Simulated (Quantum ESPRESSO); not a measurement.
# ScS (Fm-3m): potentials for phonons, part 2 of 2

Wanted: the same phonon run on ScS (Fm-3m) at several levels.

Quantum ESPRESSO 7.5; DFT LDA, scalar-relativistic, plane waves, PseudoDojo norm-conserving pseudopotentials.

So far. Step 5 (Zone-centre response): The acoustic modes at Γ come out as far as 1.1 cm⁻¹ from zero, where they should vanish, a small numerical error. The relaxed cell has a = 5.098 Å (conventional setting).

The database entry behind the starting cell differs from later determinations by our own check (about 0.5 % short, Sc-poor sample), so it need not match the best structure at ambient conditions.

### 6. Modes with the sum rule

A rigid shift of the crystal must cost nothing, but grids and finite bases break this; the acoustic sum rule is imposed before the matrix is diagonalised again.

File dynmat.in:

```
 &input
    fildyn='g.dyn',
    asr='simple',
    fileig='dynmat.eig',
 /
```

On the command line:

```sh
$ dynmat.x -in dynmat.in > dynmat.out
```

What it wrote:

```text
[banner, memory and clock lines left out]
Program DYNMAT v.7.5

     Reading Dynamical Matrix from file g.dyn
     ...Force constants read
     ...epsilon and Z* not read (not found on file)
     A direction for q was not specified:TO-LO splitting will be absent

     Polarizability (A^3 units)
     multiply by 1.000000 for Clausius-Mossotti correction
         0.000000    0.000000    0.000000
         0.000000    0.000000    0.000000
         0.000000    0.000000    0.000000

     IR activities are in (D/A)^2/amu units

# mode   [cm-1]    [THz]      IR
    1      0.00    0.0000    0.0000
    2      0.00    0.0000    0.0000
    3      0.00    0.0000    0.0000
    4    335.97   10.0720    0.0000
    5    335.97   10.0720    0.0000
    6    335.97   10.0720    0.0000
```

Run time: 0.5 s. Hardware: 1 thread of Arm Neoverse N1, shared host.

Unit eigenvectors of the mass-weighted matrix after the sum rule; no LO-TO term. The modes at Γ (shares of kinetic energy by element, %):

```tsv
mode	frequency (cm⁻¹)	symmetry	Sc %	S %
1	0.0	acoustic	58	42
2	0.0	acoustic	58	42
3	0.0	acoustic	58	42
4	336.0	T1u	42	58
5	336.0	T1u	42	58
6	336.0	T1u	42	58
```

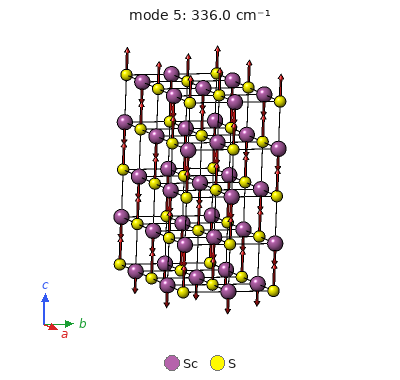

Displacement patterns of mode 5 at Γ; arrows are exaggerated. 2×1×2 conventional cells are drawn. Some periodic images of atoms are drawn too.

The rule moves no optical mode by more than 0.1 cm⁻¹.

### 7. Relaxation, LDA, GBRV ultrasoft

Each level has its own equilibrium cell, and frequencies belong to that cell.

The potential files change with the level, under the same file names as before.

This step: DFT LDA, scalar-relativistic, plane waves, GBRV ultrasoft pseudopotentials (Quantum ESPRESSO 7.5).

File relax.in:

```
 &control
    calculation='vc-relax',
    prefix='x',
    outdir='./tmp',
    pseudo_dir='./pseudo',
    tprnfor=.true.,
    tstress=.true.,
    forc_conv_thr=2.0d-05,
    etot_conv_thr=1.0d-07,
    nstep=40,
 /
 &system
    ibrav=0,
    nat=2,
    ntyp=2,
    ecutwfc=48,
    ecutrho=288.0,
    occupations='smearing',
    smearing='mv',
    degauss=0.02,
 /
 &electrons
    conv_thr=1.0d-11,
    mixing_beta=0.7,
    electron_maxstep=100,
 /
 &ions
 /
 &cell
    press_conv_thr=0.2,
 /
ATOMIC_SPECIES
 Sc     44.9559  Sc.upf
 S      32.0600  S.upf
CELL_PARAMETERS angstrom
     0.000000000    2.548858736    2.548858736
     2.548858736    0.000000000    2.548858736
     2.548858736    2.548858736    0.000000000
ATOMIC_POSITIONS crystal
 Sc     0.500000000   0.500000000   0.500000000
 S      0.000000000   0.000000000   0.000000000
K_POINTS automatic
 10 10 10 0 0 0
```

On the command line:

```sh
$ OMP_NUM_THREADS=1 mpirun -n 4 pw.x -nk 4 -in relax.in > relax.out
```

What it wrote:

```text
[banners, grids, parts of the stress and lines that vanish by symmetry left out]
[banner, memory and clock lines left out]
Program PWSCF v.7.5

[...]
kinetic-energy cutoff     =      48.0000  Ry
     charge density cutoff     =     288.0000  Ry
     scf convergence threshold =      1.0E-11
[...]
energy convergence thresh.=      1.0E-07
     force convergence thresh. =      2.0E-05
     press convergence thresh. =      2.0E-01
     Exchange-correlation=  SLA  PZ   NOGX NOGC
                           (   1   1   0   0   0   0   0)
[...]
48 Sym. Ops., with inversion, found
[...]
number of k points=    47  Marzari-Vanderbilt smearing, width (Ry)=  0.0200
[...]
End of self-consistent calculation
[...]
the Fermi energy is    12.7537 ev
!    total energy              =    -118.70483678 Ry
[...]
Exchange-correlation=  SLA  PZ   NOGX NOGC
                           (   1   1   0   0   0   0   0)
[...]
48 Sym. Ops., with inversion, found
[...]
number of k points=    47  Marzari-Vanderbilt smearing, width (Ry)=  0.0200
[...]
c_bands:  1 eigenvalues not converged
     c_bands:  1 eigenvalues not converged
     c_bands:  2 eigenvalues not converged
     c_bands:  2 eigenvalues not converged
[...]
End of self-consistent calculation
[...]
the Fermi energy is    12.7511 ev
!    total energy              =    -118.70483692 Ry
[...]
convergence has been achieved in  10 iterations
[...]
atom    1 type  1   force =     0.00000000   -0.00000000    0.00000000
     atom    2 type  2   force =    -0.00000000    0.00000000   -0.00000000
     Total force =     0.000000     Total SCF correction =     0.000000
[...]
total   stress  (Ry/bohr**3)                   (kbar)     P=        0.14
[...]
XML data file, charge density, pseudopotentials, collected wavefunctions
```

Elapsed: 20 s, on 4 MPI ranks; 79 s of CPU time.

Little changed from the start: no atom moved by 0.005 Å and no cell edge by 0.1 %.

Read from the output:

| Quantity | Value |
| --- | --- |
| pressure | 0.01400 GPa |

### 8. Ground state, LDA, GBRV ultrasoft

File scf.in:

```
 &control
    calculation='scf',
    prefix='x',
    outdir='./tmp',
    pseudo_dir='./pseudo',
    tprnfor=.true.,
    tstress=.true.,
 /
 &system
    ibrav=0,
    nat=2,
    ntyp=2,
    ecutwfc=40.0,
    ecutrho=240.0,
    occupations='smearing',
    smearing='mv',
    degauss=0.02,
 /
 &electrons
    conv_thr=1.0d-12,
    mixing_beta=0.7,
    electron_maxstep=100,
 /
ATOMIC_SPECIES
 Sc     44.9559  Sc.upf
 S      32.0600  S.upf
CELL_PARAMETERS angstrom
     0.000000000    2.549016708    2.549016708
     2.549016708    0.000000000    2.549016708
     2.549016708    2.549016708    0.000000000
ATOMIC_POSITIONS crystal
 Sc     0.500000000   0.500000000   0.500000000
 S      0.000000000   0.000000000   0.000000000
K_POINTS automatic
 10 10 10 0 0 0
```

On the command line:

```sh
$ OMP_NUM_THREADS=1 mpirun -n 4 pw.x -nk 4 -in scf.in > scf.out
```

What it wrote:

```text
[banners, grids, parts of the stress and lines that vanish by symmetry left out]
[banner, memory and clock lines left out]
Program PWSCF v.7.5

[...]
kinetic-energy cutoff     =      40.0000  Ry
     charge density cutoff     =     240.0000  Ry
     scf convergence threshold =      1.0E-12
[...]
Exchange-correlation=  SLA  PZ   NOGX NOGC
                           (   1   1   0   0   0   0   0)
[...]
48 Sym. Ops., with inversion, found
[...]
number of k points=    47  Marzari-Vanderbilt smearing, width (Ry)=  0.0200
[...]
End of self-consistent calculation
[...]
the Fermi energy is    12.7513 ev
!    total energy              =    -118.70461204 Ry
[...]
convergence has been achieved in  13 iterations
[...]
atom    1 type  1   force =    -0.00000000   -0.00000000    0.00000000
     atom    2 type  2   force =     0.00000000    0.00000000   -0.00000000
     Total force =     0.000000     Total SCF correction =     0.000000
[...]
total   stress  (Ry/bohr**3)                   (kbar)     P=       -0.79
[...]
XML data file, charge density, pseudopotentials, collected wavefunctions
```

Elapsed: 9.6 s, on 4 MPI ranks.

Read from the output:

```
pressure : -0.079 GPa
```

### 9. Linear response at Γ, LDA, GBRV ultrasoft

It starts from a fresh copy of the ground state of step 8.

File ph.in:

```
phonons
 &inputph
    prefix='x',
    outdir='./tmp',
    fildyn='g.dyn',
    tr2_ph=1.0d-18,
    alpha_mix(1)=0.4,
    nmix_ph=8,
 /
0.000000000000 0.000000000000 0.000000000000
```

On the command line:

```sh
$ OMP_NUM_THREADS=1 mpirun -n 4 ph.x -nk 4 -in ph.in > ph.out
```

What it wrote:

```text
[banners, grids, parts of the stress and lines that vanish by symmetry left out]
[banner, memory and clock lines left out]
Program PHONON v.7.5

[...]
Exchange-correlation= PZ
                           (   1   1   0   0   0   0   0)
[...]
kinetic-energy cut-off    =      40.0000  Ry
     charge density cut-off    =     240.0000  Ry
     convergence threshold     =      1.0E-18
[...]
Exchange-correlation= PZ
                           (   1   1   0   0   0   0   0)
[...]
q = (   0.0000000   0.0000000   0.0000000 )
     49 Sym.Ops. (with q -> -q+G )
     G cutoff =  282.1140  (  14163 G-vectors)     FFT grid: ( 36, 36, 36)
     G cutoff =  188.0760  (   7727 G-vectors)  smooth grid: ( 27, 27, 27)
     number of k points=    47  Marzari-Vanderbilt smearing, width (Ry)=  0.0200
[...]
Mode symmetry, O_h (m-3m)  point group:
[...]
Representation #   1 modes #   1   2   3
[...]
End of self-consistent calculation
     Convergence has been achieved
     Representation #   2 modes #   4   5   6
[...]
End of self-consistent calculation
     Convergence has been achieved
[...]
q = (    0.000000000   0.000000000   0.000000000 )
[...]
freq (    1) =      -0.222334 [THz] =      -7.416269 [cm-1]
     freq (    2) =      -0.222334 [THz] =      -7.416269 [cm-1]
     freq (    3) =      -0.222334 [THz] =      -7.416269 [cm-1]
     freq (    4) =      10.082044 [THz] =     336.300803 [cm-1]
     freq (    5) =      10.082044 [THz] =     336.300803 [cm-1]
     freq (    6) =      10.082044 [THz] =     336.300803 [cm-1]
[...]
Mode symmetry, O_h (m-3m)  point group:
     freq (   1-   3) =         -7.4  [cm-1]   --> T_1u G_15  G_4- I
     freq (   4-   6) =        336.3  [cm-1]   --> T_1u G_15  G_4- I
```

Run time: 98 s. Hardware: 4 MPI ranks.

Read from the output:

```yaml
largest_acoustic_frequency_at_the_zone_centre_before_the_sum_rule: -7.42 cm⁻¹
highest_optical_zone_centre_mode_no_lo_to_term: 336.3 cm⁻¹
lowest_optical_zone_centre_mode: 336.3 cm⁻¹
```

The acoustic modes at Γ come out as far as 7.4 cm⁻¹ from zero, where they should vanish, a small numerical error.

### 10. Zone-centre analysis, LDA, GBRV ultrasoft

dynmat.in is that of step 6.

On the command line:

```sh
$ dynmat.x -in dynmat.in > dynmat.out
```

What it wrote:

```text
[banner, memory and clock lines left out]
Program DYNMAT v.7.5

     Reading Dynamical Matrix from file g.dyn
     ...Force constants read
     ...epsilon and Z* not read (not found on file)
     A direction for q was not specified:TO-LO splitting will be absent

     Polarizability (A^3 units)
     multiply by 1.000000 for Clausius-Mossotti correction
         0.000000    0.000000    0.000000
         0.000000    0.000000    0.000000
         0.000000    0.000000    0.000000

     IR activities are in (D/A)^2/amu units

# mode   [cm-1]    [THz]      IR
    1     -0.00   -0.0000    0.0000
    2     -0.00   -0.0000    0.0000
    3      0.00    0.0000    0.0000
    4    336.39   10.0846    0.0000
    5    336.39   10.0846    0.0000
    6    336.39   10.0846    0.0000
```

Wall time 0.48 s (1 thread).

This step gave:

```
highest optical zone-centre mode (no LO-TO term) : 336.4 cm⁻¹
lowest optical zone-centre mode                  : 336.4 cm⁻¹
```

Unit eigenvectors of the mass-weighted matrix after the sum rule; no LO-TO term. Modes at Γ, with each element's share of the kinetic energy:

```tsv
mode	frequency (cm⁻¹)	symmetry	Sc %	S %
1	0.0	acoustic	58	42
2	0.0	acoustic	58	42
3	0.0	acoustic	58	42
4	336.4	T1u	42	58
5	336.4	T1u	42	58
6	336.4	T1u	42	58
```

With LDA and GBRV ultrasoft the highest optical mode lies at 336 cm⁻¹, +0.1 % from the first level, in a cell of the same volume.

### 11. The ladder

Simple sum rule. Levels:

```tsv
functional	potentials	ecutwfc (Ry)	k mesh	volume (Å³/atom)	pressure (GPa)	gap (eV)	optical mode 1 (cm⁻¹)	optical mode 2 (cm⁻¹)	optical mode 3 (cm⁻¹)	mean ε∞	CPU time (s)
LDA	PseudoDojo norm-conserving	78	10x10x10	16.56	-0.03	0	336	336	336	–	869.6
LDA	GBRV ultrasoft	40	10x10x10	16.56	-0.08	0	336.4	336.4	336.4	–	430.7
```

### 12. Summary of results

```json
{
 "space group after relaxation": "Fm-3m",
 "volume per atom": "16.6 Å³",
 "highest optical zone-centre mode (no LO-TO term)": "336.0 cm⁻¹",
 "imaginary optical modes at the zone centre, first level (no q mesh in this session)": "none",
 "highest listed optical mode, LDA with PseudoDojo NC": "336.0 cm⁻¹",
 "highest listed optical mode, LDA with GBRV ultrasoft": "336.4 cm⁻¹"
}
```

Counted from their means, the levels span 0.0 % in volume and 0.1 % in the highest listed mode, with one functional throughout. Left out of this account: PBE with PseudoDojo NC, since it is gradient-corrected and no frozen-mode check or second program bears its response out. What is said of the levels holds for those shown. At the LDA level the optical modes of ScS (Fm-3m) at the zone centre lie at 336 cm⁻¹. These are harmonic frequencies at zero temperature: anharmonic shifts and linewidths and thermal expansion are left out. In a metal the frequencies hang on the k mesh and the smearing, most of all near Kohn anomalies. The runs are without spin polarisation, although the cell has an odd electron count or an open d or f shell, so a magnetic state was not tested. The LDA runs differ in the fit of the correlation energy, Perdew-Zunger in some and Perdew-Wang in others.

[Host names and launcher messages were left out of these logs when they were recorded.]

[Logs are printed without paths, hosts, clocks, repeated set-up lines and the standing remarks that a program may print on its own settings, such as how far it seeks lower states.]

[Hosts, paths, dates, database ids (printed as entryN), source tags and the programs' standing remarks are cut or masked in the printed files.]
